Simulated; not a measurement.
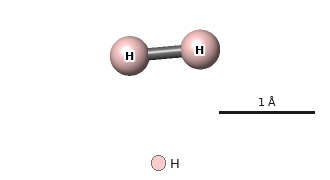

Fig. 1: The input geometry (ball-and-stick view, seen at an oblique angle). Bond lengths as drawn: H–H 0.75 Å.

Geometry relaxation of H2

The run: geometry relaxation of H2. Method and program: RKS PBE0-D4/def2-TZVP.

Input
```yaml
crystal:
  periodic: [false, false, false]
  atoms:
    - {symbol: H, position_ang: [-0.785268, -1.562081, -1.612720]}
    - {symbol: H, position_ang: [-0.344736, -2.144107, -1.453809]}
basis:
  gaussian: {orbitals: def2-TZVP}
hamiltonian: {xc: pbe0, dispersion: d4}
relax: {f_tol: 0.005, max_steps: 200}
```

Hardware: 4 threads of Arm Neoverse V2, 23 GiB of memory available, shared host.

Launched with:
```bash
dft run in.yaml --threads 4 --pin off --events-out ev --progress --plain --max-ram 9574MiB
```

What the program printed
```
Functional definition: PBE0
  name "PBE0"
  cite "Adamo & Barone, J. Chem. Phys. 110, 6158 (1999) doi:10.1063/1.478522"
  cite "Perdew, Burke & Ernzerhof, Phys. Rev. Lett. 77, 3865 (1996) doi:10.1103/PhysRevLett.77.3865"
  parent pbe
  parameter a = 0.25
  parameter kappa = 0.804
  parameter beta = 0.06672455060314922
  exchange = (1 - a)*pbe_x(kappa = kappa, mu = beta*pi^2/3) + a*exact_x
  correlation = pbe_c(beta = beta)
88 factors; their error is unknown
mean field evaluation 1: about -31.7045 eV, gradient 5.0e0 eV
mean field evaluation 2: about -31.7888 eV, gradient 7.3e-1 eV
mean field evaluation 4: about -31.7886 eV, gradient 6.0e-2 eV
mean field evaluation 8: about -31.7886 eV, gradient 1.7e-5 eV
mean field -31.78863694 eV, -1.1682108603 hartree, gradient 1.7e-5 eV, S^2 0.000000; 0 other end points of the search recorded, 0 dependent functions left out
the calculation of the forces begins
reference -31.78865281 eV, -1.1682114435 hartree; 1, 1 occupied and 11, 11 virtual orbitals, 88 factors
relax step   1: F+E_penalty+E_count = -31.79024379 eV  Δ(F+E_penalty+E_count) = +0.000e0 eV  max|allowed force component| = 2.603e-2 eV/Å  Δτ_max = 0.0000 Å  (15 SCF iters, accepted)
these checks for a lower state are left out or cut short: starts, cluster_reference, orbital_swaps, neighbouring_geometries, increment
88 factors; their error is unknown
mean field -31.78865274 eV, -1.1682114411 hartree, gradient 6.5e-5 eV, S^2 0.000000; 0 other end points of the search recorded, 0 dependent functions left out
the calculation of the forces begins
reference -31.78866860 eV, -1.1682120241 hartree; 1, 1 occupied and 11, 11 virtual orbitals, 88 factors
relax step   2: F+E_penalty+E_count = -31.79025929 eV  Δ(F+E_penalty+E_count) = -1.550e-5 eV  max|allowed force component| = 6.466e-4 eV/Å  Δτ_max = 0.0005 Å  (12 SCF iters, accepted)
88 factors; their error is unknown
mean field evaluation 16: about -31.7887 eV, gradient 6.5e-5 eV
mean field -31.78865274 eV, -1.1682114411 hartree, gradient 6.5e-5 eV, S^2 0.000000; 1 other end points of the search recorded, 0 dependent functions left out
the calculation of the forces begins
reference -31.78866860 eV, -1.1682120241 hartree; 1, 1 occupied and 11, 11 virtual orbitals, 88 factors
Total energy: -31.79027515 eV, -1.1682710636 hartree
Atom 0 at    -0.785001    -1.562434    -1.612624 Å, force     0.000489    -0.000647     0.000177 eV/Å
Atom 1 at    -0.345003    -2.143754    -1.453905 Å, force    -0.000489     0.000647    -0.000177 eV/Å
Dipole moment:    -0.000000     0.000000    -0.000000 e Å
```

Trajectory as extended XYZ (Å, eV, eV/Å), 2 frames, from step=1 to step=2
```
2
Properties=species:S:1:pos:R:3:forces:R:3 step=1 energy=-31.79024
H    -0.7853   -1.5621   -1.6127    0.0197  -0.0260   0.0071
H    -0.3447   -2.1441   -1.4538   -0.0197   0.0260  -0.0071
2
Properties=species:S:1:pos:R:3:forces:R:3 step=2 energy=-31.79026
H    -0.7850   -1.5624   -1.6126    0.0005  -0.0006   0.0002
H    -0.3450   -2.1438   -1.4539   -0.0005   0.0006  -0.0002
```

Results in brief

```tsv
quantity	value
outcome	converged
total energy	−31.7903 eV
mean-field energy	−31.7887 eV
dispersion energy	−0.0016 eV
SCF solution under orbital rotations	stable
largest force (length of the vector) at the end	0.001 eV/Å
dipole moment	0.00 D
peak memory	0.44 GiB
```

The PBE0-D4/def2-TZVP relaxation behind this (2 atoms in its input) took 0.1 s of wall time on 4 threads of Arm Neoverse V2. The machine was shared with other jobs. The program was a development build.
